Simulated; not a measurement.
# Atomic motion in the optical modes of CuCl

CuCl in the hexagonal space group P6₃mc, a = 3.717 Å and c = 6.183 Å. The arrows show how the atoms move in two of the vibrations at the zone centre; half a period later all arrows turn round. Modes computed with PBEsol by linear response (a plane-wave cutoff of 420 eV and 12 × 12 × 6 k-points), at the computed lattice constants.

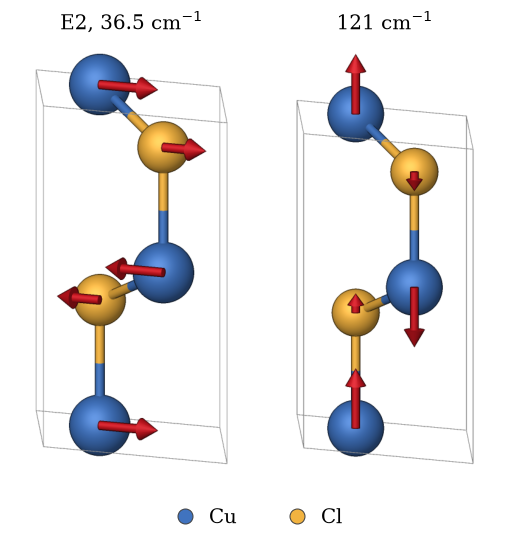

The E2 mode at 36.5 cm⁻¹ is twofold, so the motion can also point elsewhere; in it Cu has 77 % of the kinetic energy. It is seen in Raman scattering. The mode at 121 cm⁻¹: Cu has 95 % of the kinetic energy.

This is not the usual form of CuCl, which has the space group F4̄3m.

The run (DFPT phonons and Raman tensors, PBEsol, CuCl, 4 atoms, k-mesh 12×12×6, cutoff 420 eV) took 19 min on 4 threads of Arm Neoverse V1, shared host.
